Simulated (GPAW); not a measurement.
**CuCl (Nantokite): changed settings of a GW run in GPAW**

What do changed inputs do to GW on CuCl (Nantokite)?

Method: PBE and many-body steps on it, plane waves, in GPAW 26.7.0.

The database entry behind the starting cell differs from later determinations by our own check (0.1 to 0.3 % short, probably kX units), so it need not match the best structure at ambient conditions.

## (1) Set-up

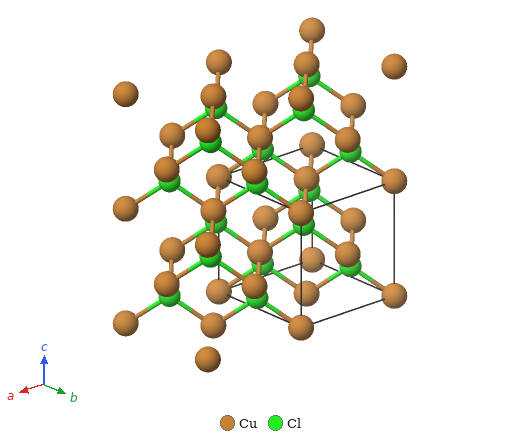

The starting structure, seen from a free direction (copper orange, chlorine green). 2×1×2 cells are drawn. This picture shows the conventional cell, with its axes. Bonds to atoms that aren't drawn are left out. Some periodic images of atoms are drawn too.

As a file:

```xyz
2
Lattice="0.0000 2.7028 2.7028 2.7028 0.0000 2.7028 2.7028 2.7028 0.0000" Properties=species:S:1:pos:R:3 pbc="T T T"
Cu    0.0000    0.0000    0.0000
Cl    1.3514    1.3514    1.3514
```

The cell and positions come from the Crystallography Open Database and are kept as given unless a step says otherwise.

## (2) Base

This step: GPAW 26.7.0; G0W0 on PBE, plane waves, PAW.

Now the one-shot GW correction: screening in the RPA, then the self-energy of the levels asked for.

Input file run.py:

```python
import json
import numpy as np
from gpaw.mpi import world
from gpaw.response.g0w0 import G0W0

gw = G0W0('full.gpw',
    filename='gw',
    kpts=[0],
    bands=(7, 11),
    ecut=105,
    nbands=96,
    integrate_gamma='WS',
    ppa=True)
gw.calculate()
res = {mode: {k: v for k, v in r.items() if k != 'sigma_eskwn'}
       for mode, r in gw.all_results.items()}

if world.rank == 0:
    with open('result.json', 'w') as f:
        json.dump(res, f, default=lambda x: x.tolist())
```

Command:

```
$ mpirun -n 8 gpaw python run.py
```

Numbers of over 12 decimals in the logs are rounded to 6 here.

The program printed:

```text
Using integrator: PointIntegrator
FrequencyGridDescriptor(from 0.000+0.000j to 0.000+27.211j eV, 2 points)
Nonperiodic BCs:  [False False False]
Using integrator: PointIntegrator
FrequencyGridDescriptor(from 0.000+0.000j to 0.000+27.211j eV, 2 points)
Nonperiodic BCs:  [False False False]
  ___  _ _ _
 |   || | | |
 | | || | | |
 |__ ||_____|
 |___|

BZ k-points: Symmetries present (total): 24

  [... matrices ...]
216 k-points: 6 x 6 x 6 Monkhorst-Pack grid + [1/12,1/12,1/12]
16 k-points in the irreducible part of the Brillouin zone
       k-points in crystal coordinates                weights
   0:     0.00000000    0.00000000    0.00000000          1/216
   1:     0.16666667    0.16666667    0.00000000          6/216
   2:     0.16666667    0.16666667    0.16666667          8/216
   3:     0.33333333    0.16666667    0.16666667         12/216
   4:     0.33333333    0.33333333   -0.33333333         12/216
   5:     0.33333333    0.33333333    0.00000000          6/216
   6:     0.33333333    0.33333333    0.16666667         24/216
   7:     0.33333333    0.33333333    0.33333333          8/216
   8:     0.50000000    0.33333333   -0.33333333         24/216
   9:     0.50000000    0.33333333   -0.16666667         12/216
          ...
  15:     0.50000000    0.50000000    0.50000000          4/216

Distributing spins, k-points and bands (1 x 1 x 4) over 8 processes
Number of blocks: 1

Quasi particle states:
k-points (IBZ indices): [0]
Band range: (7, 11)
  [... matrices ...]
Computational parameters:
Plane wave cut-off: 105 eV
Number of bands: 96
Coulomb cutoff: None
Broadening: 0.1 eV

fxc modes: GW
Kernel: RPA
Using Godby-Needs plasmon-pole approximation:
  Fitting energy: i*E0, E0 = 1.000 Hartree
Summing all q:

Calculating screened Coulomb potential
No Coulomb truncation
FrequencyGridDescriptor(from 0.000+0.000j to 0.000+27.211j eV, 2 points)
Removing empty qpoint cache files...

Calculating chi0 body with:
    Ground state adapter containing:
    Number of spins: 1
    Number of kpoints: 216
    Number of irreducible kpoints: 16
    Number of completely occupied states: 9
    Number of partially occupied states: 9
    Occupied states memory: 1.8984375 M / cpu

    Linear response parametrization:
    q_c: [1.3877787807814457e-17, 1.3877787807814457e-17, 1.3877787807814457e-17]
    Number of frequency points: 2
    Planewave cutoff: 105.0
    Number of bands: 96
    Number of planewaves: 113
    Broadening (eta): 1e-06
    comm.size: 8
    kncomm.size: 8
    blockcomm.size: 1

    Memory estimate of potentially large arrays:
        chi0_wGG: 0.389679 M / cpu
Integrating chi0 body.

Symmetries of q_c:
    Direct symmetries (Uq -> q): 24
    Indirect symmetries (TUq -> q): 24
In total 48 allowed symmetries.

  [... matrices ...]
16 groups of equivalent kpoints. 92.592593% reduction.

Integral kind: response function
Integrating chi0 head and wings.

Symmetries of q_c:
    Direct symmetries (Uq -> q): 24
    Indirect symmetries (TUq -> q): 24
In total 48 allowed symmetries.

  [... matrices ...]
16 groups of equivalent kpoints. 92.592593% reduction.

Integral kind: response function wings

Calculating chi0 body with:
    Ground state adapter containing:
    Number of spins: 1
    Number of kpoints: 216
    Number of irreducible kpoints: 16
    Number of completely occupied states: 9
    Number of partially occupied states: 9
[... the further q-points ...]

Results:
f:      Occupation numbers
eps:     KS-eigenvalues [eV]
vxc:     KS vxc [eV]
exx:     Exact exchange [eV]
sigma:   Self-energies [eV]
dsigma:  Self-energy derivatives
Z:       Renormalization factors
qp:      QP-energies [eV]

k-point 0 (0): (0.000, 0.000, 0.000)                GW
band       f     eps     vxc     exx   sigma  dsigma       Z      qp
                                                                   GW
   7   1.000   4.357 -34.315 -42.094   6.691  -0.358   0.736   3.556
   8   1.000   4.357 -34.315 -42.094   6.691  -0.358   0.736   3.556
   9   0.000   4.899 -11.742  -7.470  -3.813  -0.220   0.820   5.276
  10   0.000  11.005 -11.809  -6.533  -4.399  -0.231   0.812  11.718
```

Elapsed: 41 s, on 8 MPI ranks of Intel Xeon 6975P-C (Granite Rapids), shared host; peak memory 2.3 GiB; 5.4 min of CPU time.

Numbers from this step:

```
G0W0 gap on the points computed              : 1.719 eV
least direct G0W0 gap on the computed points : 1.719 eV
Z at the valence top                         : 0.7361
Z at the conduction bottom                   : 0.8200
starting gap on the mesh                     : 0.5426 eV
k of the valence top                         : 0, 0, 0
k of the conduction bottom                   : 0, 0, 0
```

The gap on the mesh goes from 0.54 eV to 1.72 eV, a correction of +1.18 eV.

## (3) No empty band in the sums

run.py, as its differences from that of step 2:

```diff
@@ -9,4 +9,4 @@
     bands=(7, 11),
-    ecut=105,
-    nbands=96,
+    ecut=140,
+    nbands=9,
     integrate_gamma='WS',
```

Command:

```
$ mpirun -n 8 gpaw python run.py
```

The program printed:

```text
Using integrator: PointIntegrator
FrequencyGridDescriptor(from 0.000+0.000j to 0.000+27.211j eV, 2 points)
Nonperiodic BCs:  [False False False]
Using integrator: PointIntegrator
FrequencyGridDescriptor(from 0.000+0.000j to 0.000+27.211j eV, 2 points)
Nonperiodic BCs:  [False False False]
  ___  _ _ _
 |   || | | |
 | | || | | |
 |__ ||_____|
 |___|

BZ k-points: Symmetries present (total): 24

  [... matrices ...]
216 k-points: 6 x 6 x 6 Monkhorst-Pack grid + [1/12,1/12,1/12]
16 k-points in the irreducible part of the Brillouin zone
       k-points in crystal coordinates                weights
   0:     0.00000000    0.00000000    0.00000000          1/216
   1:     0.16666667    0.16666667    0.00000000          6/216
   2:     0.16666667    0.16666667    0.16666667          8/216
[...]
9:     0.50000000    0.33333333   -0.16666667         12/216
          ...
  15:     0.50000000    0.50000000    0.50000000          4/216

Distributing spins, k-points and bands (1 x 1 x 4) over 8 processes
Number of blocks: 1

Quasi particle states:
k-points (IBZ indices): [0]
Band range: (7, 11)
  [... matrices ...]
Computational parameters:
Plane wave cut-off: 140 eV
Number of bands: 9
Coulomb cutoff: None
Broadening: 0.1 eV

fxc modes: GW
Kernel: RPA
Using Godby-Needs plasmon-pole approximation:
  Fitting energy: i*E0, E0 = 1.000 Hartree
Summing all q:

Calculating screened Coulomb potential
No Coulomb truncation
FrequencyGridDescriptor(from 0.000+0.000j to 0.000+27.211j eV, 2 points)
Removing empty qpoint cache files...

Calculating chi0 body with:
    Ground state adapter containing:
    Number of spins: 1
    Number of kpoints: 216
    Number of irreducible kpoints: 16
    Number of completely occupied states: 9
    Number of partially occupied states: 9
    Occupied states memory: 1.8984375 M / cpu

    Linear response parametrization:
    q_c: [1.3877787807814457e-17, 1.3877787807814457e-17, 1.3877787807814457e-17]
    Number of frequency points: 2
    Planewave cutoff: 140.0
    Number of bands: 9
    Number of planewaves: 169
    Broadening (eta): 1e-06
    comm.size: 8
    kncomm.size: 8
    blockcomm.size: 1

    Memory estimate of potentially large arrays:
        chi0_wGG: 0.871613 M / cpu
Integrating chi0 body.

Symmetries of q_c:
    Direct symmetries (Uq -> q): 24
    Indirect symmetries (TUq -> q): 24
In total 48 allowed symmetries.

  [... matrices ...]
16 groups of equivalent kpoints. 92.592593% reduction.

Integral kind: response function
Integrating chi0 head and wings.

Symmetries of q_c:
    Direct symmetries (Uq -> q): 24
    Indirect symmetries (TUq -> q): 24
In total 48 allowed symmetries.

  [... matrices ...]
16 groups of equivalent kpoints. 92.592593% reduction.

Integral kind: response function wings

Calculating chi0 body with:
    Ground state adapter containing:
    Number of spins: 1
    Number of kpoints: 216
    Number of irreducible kpoints: 16
    Number of completely occupied states: 9
    Number of partially occupied states: 9
[... the further q-points ...]

Results:
f:      Occupation numbers
eps:     KS-eigenvalues [eV]
vxc:     KS vxc [eV]
exx:     Exact exchange [eV]
sigma:   Self-energies [eV]
dsigma:  Self-energy derivatives
Z:       Renormalization factors
qp:      QP-energies [eV]

k-point 0 (0): (0.000, 0.000, 0.000)                GW
band       f     eps     vxc     exx   sigma  dsigma       Z      qp
                                                                   GW
   7   1.000   4.357 -34.315 -42.094     nan     nan     nan     nan
   8   1.000   4.357 -34.315 -42.094     nan     nan     nan     nan
   9   0.000   4.899 -11.742  -7.470     nan     nan     nan     nan
  10   0.000  11.005 -11.809  -6.533     nan     nan     nan     nan
```

The job ended after 13 s (8 MPI ranks; peak memory 2.8 GiB).

The run ended normally, though the input holds a fault or crude settings.

The fault put into this input: no empty band in the sums.

## (4) Side by side

Times are wall times on 8 MPI ranks of Intel Xeon 6975P-C (Granite Rapids), shared host, good to a factor of about two.

```csv
run,mesh,bands,screening cutoff (eV),DFT gap (eV),gap on the mesh (eV),direct (eV),time
base,6×6×6,96,105,0.543,1.719,1.719,41 s
```

## (5) Results

| Item | Value |
| --- | --- |
| base | 1.719 eV |
| known limits | not at the basis limit; d shell near the gap, gap tends to lie low; coarse k mesh |

Bands and cutoff are finite, so the gap is not at the basis limit. The miss can reach some tenths of an eV and take either sign; the mesh is an error of its own. These stock PAW sets were not made for GW. In the G0W0 run levels were corrected at 1 k point alone, so a gap called «on the mesh» is the least over those, and an edge elsewhere would be missed. The 6×6×6 mesh is coarse for this cell, which bears on the long-range parts of exchange and screening. A d shell, filled or nearly so, lies near the gap. One-shot GW converges very slowly in bands there, not always from below, and on a semilocal start the gap tends to come out low; starts rich in exact exchange can overshoot instead.

[Paths, hosts, dates, memory and timing lines, banners, echoed tables and standing remarks are left out of the program output.]

[Logs are printed without paths, hosts, clocks, repeated set-up lines and the standing remarks that a program may print on its own settings, such as how far it seeks lower states.]

[Runs of the session that timed out or met a known fault of the program may be left out.]

[Hosts, paths, dates, database ids (printed as entryN), source tags and the programs' standing remarks are cut or masked in the printed files.]
